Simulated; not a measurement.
Single-point calculation, with input and output: Hg3S2 (charge +1)

- system: Hg3S2, charge +1, multiplicity 2
- method: UKS PBE-D4/def2-TZVP

The geometry comes from this level: B3LYP-D4/def2-SVP.

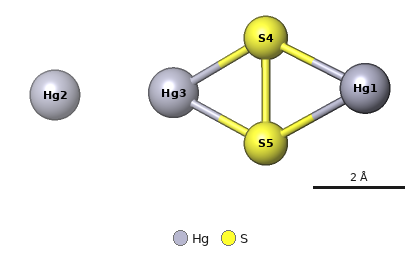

The structure as given in the input (ball-and-stick view, seen at an oblique angle; atoms are numbered from 1 in the order of the input). Sticks mark near contacts.

Input file:
```yaml
crystal:
  periodic: [false, false, false]
  atoms:
    - {symbol: Hg, position_ang: [1.863327, -2.843615, -1.016402]}
    - {symbol: Hg, position_ang: [-2.269196, 3.430375, 1.242889]}
    - {symbol: Hg, position_ang: [-0.686100, 1.049812, 0.371299]}
    - {symbol: S, position_ang: [1.122753, -0.800906, 0.713176]}
    - {symbol: S, position_ang: [-0.030774, -0.835665, -1.310952]}
basis:
  gaussian: {orbitals: def2-TZVP, initial_orbitals: start.molden}
total_charge: 1
magnetization: {spin_polarized: true, initial_magnetization: 1}
hamiltonian: {xc: pbe, dispersion: d4}
scf: {omitted_lower_state_checks: [starts]}
output: {orbitals: {seedname: orbitals}}
```

Run on 4 threads of Arm Neoverse V2, 23 GiB of memory available, shared host.

Run as:
```bash
dft run in.yaml --threads 4 --pin off --events-out ev --progress --plain --max-ram 4787MiB
```

Output:
```
Functional definition: PBE
  name "PBE"
  cite "Perdew, Burke & Ernzerhof, Phys. Rev. Lett. 77, 3865 (1996) doi:10.1103/PhysRevLett.77.3865"
  parent pbe
  parameter kappa = 0.804
  parameter beta = 0.06672455060314922
  exchange = pbe_x(kappa = kappa, mu = beta*pi^2/3)
  correlation = pbe_c(beta = beta)
these checks for a lower state are left out or cut short: starts
1692 factors; their error is unknown
mean field evaluation 1: about -34188.9221 eV, gradient 9.5e0 eV
mean field evaluation 2: about -34189.0917 eV, gradient 2.3e-1 eV
mean field evaluation 4: about -34189.0750 eV, gradient 5.0e-2 eV
mean field evaluation 8: about -34189.0750 eV, gradient 2.1e-5 eV
mean field -34189.07502804 eV, -1256.4253330931 hartree, gradient 2.1e-5 eV, S^2 0.753716; 0 other end points of the search recorded, 0 dependent functions left out
reference -34189.07507771 eV, -1256.4253349185 hartree; 46, 45 occupied and 157, 158 virtual orbitals, 1692 factors
Total energy: -34189.33178002 eV, -1256.4347685543 hartree
Checks for a lower state left out: starts
```

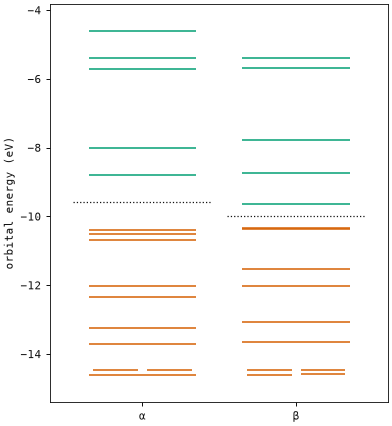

Orbital energies near the frontier for α and β spins; the dotted line parts filled from empty levels, and levels within 0.02 eV of each other stand side by side. α: highest filled −10.39 eV, lowest empty −8.79 eV, 1.60 eV apart; β: highest filled −10.33 eV, lowest empty −9.65 eV, 0.68 eV apart.

Results in brief:

```csv
quantity,value
outcome,converged
total energy,−34189.3318 eV
mean-field energy,−34189.0751 eV
dispersion energy,−0.2567 eV
⟨S²⟩,0.754
SCF solution under orbital rotations,stable
HOMO (either spin),−10.33 eV
LUMO (either spin),−9.65 eV
wall time,6.5 s (CPU time 23 s)
peak memory,0.5 GiB
```
